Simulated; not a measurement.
# TaNbO: a trial structure relaxed

The task: take a trial cell of TaNbO to zero force and stress.

Computed with an electronic-structure code (DFT PBE, scalar-relativistic, plane waves, PAW, unless a step's input says otherwise).

### 1 Starting point

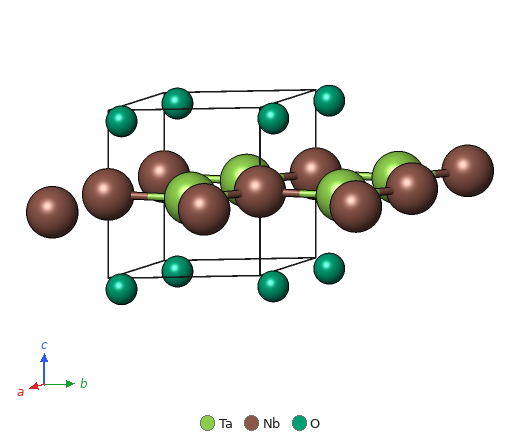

The starting structure, seen slightly off an axis (tantalum green, niobium brown, oxygen teal). 2×2×1 cells are drawn. Atoms on the faces are drawn again on the opposite ones.

Coordinates:

```cif
data_structure
_symmetry_space_group_name_H-M 'P 1'
_symmetry_Int_Tables_number 1
_cell_length_a 3.7773
_cell_length_b 3.7773
_cell_length_c 4.1641
_cell_angle_alpha 90.000
_cell_angle_beta 90.000
_cell_angle_gamma 120.000
_cell_volume 51.45
loop_
_atom_site_label
_atom_site_type_symbol
_atom_site_fract_x
_atom_site_fract_y
_atom_site_fract_z
_atom_site_occupancy
Ta1 Ta 0.33333 0.66667 0.50000 1
Nb1 Nb 0.00000 0.00000 0.50000 1
O1 O 0.66667 0.33333 0.00000 1
```

The cell is invented: species swapped into a database cell of BaAlSn (P-6m2, No. 187), with O on the Ba sites, Nb on the Al sites and Ta on the Sn sites. Lengths come from tabulated atomic sizes and are only a guess.

### 2 Probe: one point on a coarse mesh

The input, input.yaml:

```yaml
crystal:
  lattice:
    - [3.77730283, 0.0, 0.0]
    - [-1.88865142, 3.27124021, 0.0]
    - [0.0, 0.0, 4.16411305]
  atoms:
    - { symbol: Ta, position: [0.33333333, 0.66666667, 0.5] }
    - { symbol: Nb, position: [0.0, 0.0, 0.5] }
    - { symbol: O, position: [0.66666667, 0.33333333, 0.0] }
basis:
  ecutwfc: 420
kpoints:
  mp_grid: { grid: [6, 6, 4] }
hamiltonian:
  xc: pbe
scf:
  occupations: { method: gaussian, width: 0.1 }
  lower_state_search: "off"
output:
  forces: true
  stress: true
  eigenvalues: true
```

The run is started by

```sh
dft run input.yaml --threads 1 --pin off --max-ram 2560MiB --backend cpu --events-out ev --progress --plain --runs-dir out
```

Standard output, shortened:

```text
[...]
SCF converged after 8 iterations
Free energy (F): -15041.705279 eV
[...]
E sigma→0 (E₀):  -15041.694327 eV
Entropy (-TS):   -0.021904 eV (-7.301 meV/atom)
Fermi energy:    12.990282 eV
[...]
--- Forces (eV/Å), atoms counted from 1 ---
  atom   1  Ta    -0.00000000    -0.00000000     0.00000000
  atom   2  Nb     0.00000000     0.00000000     0.00000000
  atom   3  O      0.00000000     0.00000000     0.00000000
[...]
--- Stress (GPa, compression-positive) ---
       46.194138      -0.000000       0.000000
       -0.000000      46.194138       0.000000
        0.000000       0.000000     -19.505359
  P = ⅓ Tr σ = 24.2943 GPa (242.943 kbar)
--- Band table (eV; the first three rows and the last of 21) ---
  k-point 0: bands = ["-54.2959", "-40.9069", "-22.1062", "-22.1062", "-21.0419", "-16.9796", "-16.5667", "-16.5667", "-4.1020", "9.7381", "10.2246", "10.5869", "10.5869", "10.9740", "11.8654", "11.8654", "14.4443", "14.4443", "15.9230", "15.9230"]
[...]
```

Wall time 1.9 s (1 thread of Intel Xeon at 2.70GHz, shared host); peak memory 0.35 GiB.

Read-out: pressure 24.3 GPa, largest force 0.00 eV/Å, gap on this mesh none (metal). A guess like this is first relaxed loosely on the coarse mesh.

### 3 Spin check on a coarse mesh

input.yaml: that of step 2 with these lines changed.

```diff
@@ -6,3 +6,3 @@
   atoms:
-    - { symbol: Ta, position: [0.33333333, 0.66666667, 0.5] }
+    - { symbol: Ta, position: [0.33333333, 0.66666667, 0.5], spin: 1.0 }
     - { symbol: Nb, position: [0.0, 0.0, 0.5] }
@@ -22 +22,4 @@
   eigenvalues: true
+  populations: true
+magnetization:
+  spin_polarized: true
```

The run is started by

```sh
dft run input.yaml --threads 1 --pin off --max-ram 2560MiB --backend cpu --events-out ev --progress --plain --runs-dir out
```

Standard output, shortened:

```text
[...]
SCF converged after 18 iterations
Magnetization: 0.0001 μB (16.0000 up, 16.0000 down)
Absolute magnetization: 0.0001 μB (∫|ρ↑−ρ↓|, with the PAW one-centre terms)
Spin contamination: 0.0000 ħ² per cell (⟨S²⟩ above its minimum at these occupations)
Per-site moments (μB) at R_I (Å): [(1.4491030456982723e-5, 0.899591057552942), (1.5967384742571527e-5, 0.899591057552942), (4.8745766776635545e-6, 1.2437381162011)]
[...]
       46.194188       0.000000       0.000000
       -0.000000      46.194188       0.000000
        0.000000       0.000000     -19.505388
  P = ⅓ Tr σ = 24.2943 GPa (242.943 kbar)
--- Band table (eV; the first three rows and the last of 42) ---
[... band rows left out ...]
[...]
--- Löwdin populations: 3 sites ---
  site symbol       q [e]    m [muB]
     0     Ta     12.3360     0.0000
     1     Nb     12.8386     0.0000
     2      O      6.6905     0.0000
  spilling = 0.004217 (of n_electrons = 32.000000)
```

It took 8.6 s on 1 thread of Intel Xeon at 2.70GHz, shared host; peak memory 0.37 GiB.

Per atom:

```csv
atom,Löwdin electrons
Ta1,12.34
Nb2,12.84
O3,6.69
```

The same cell is solved with trial moments on Ta. The largest site moment that stays is 0.00 μB and the cell's total 0.00 μB. The workflow keeps spin only above 0.25 μB on a site, so the next run goes without spin.

(Part 1 of 4 ends here.)
